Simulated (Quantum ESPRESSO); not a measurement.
# PbS: electron bands

Galena (PbS) (space group Fm3̄m, No. 225), with a = 5.931 Å. The plot shows bands calculated in Quantum ESPRESSO with the PBE functional (a plane-wave cutoff of 1034 eV). Dots are the computed points. Zero is the top of the valence band.

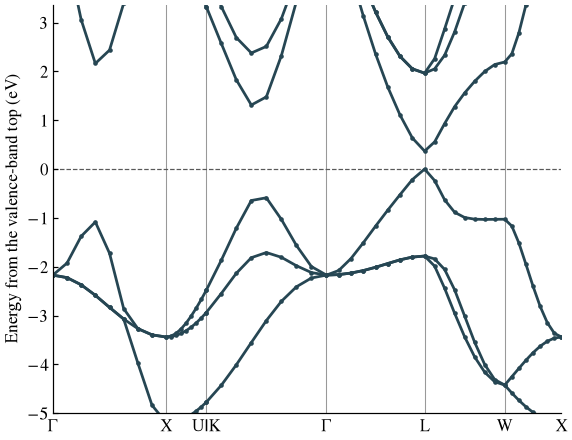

**Where on the path is the highest filled state?** At L.

**Where does the lowest empty state lie?** At L.

**Is the gap on this path direct, and how large is it?** Direct, 0.37 eV.

No spin–orbit coupling is included, which for Pb changes the bands noticeably.

Wall times in the study that this comes from, which may hold more runs than are used here (Quantum ESPRESSO's pw.x, PBE, PbS, 2 atoms, cutoff 76 Ry), all on 4 MPI ranks of Intel Xeon Platinum 8259CL at 2.50GHz (Skylake/Cascade Lake), shared host:

| run | k-mesh | wall time |
| --- | --- | --- |
| SCF | 6×6×6 | 8.5 s |
| bands at fixed density | – | 7.5 s |

Each time is that of one step. Some steps read the files of earlier runs, which need not all be listed here.

[This study's Quantum ESPRESSO runs used version 7.5.]
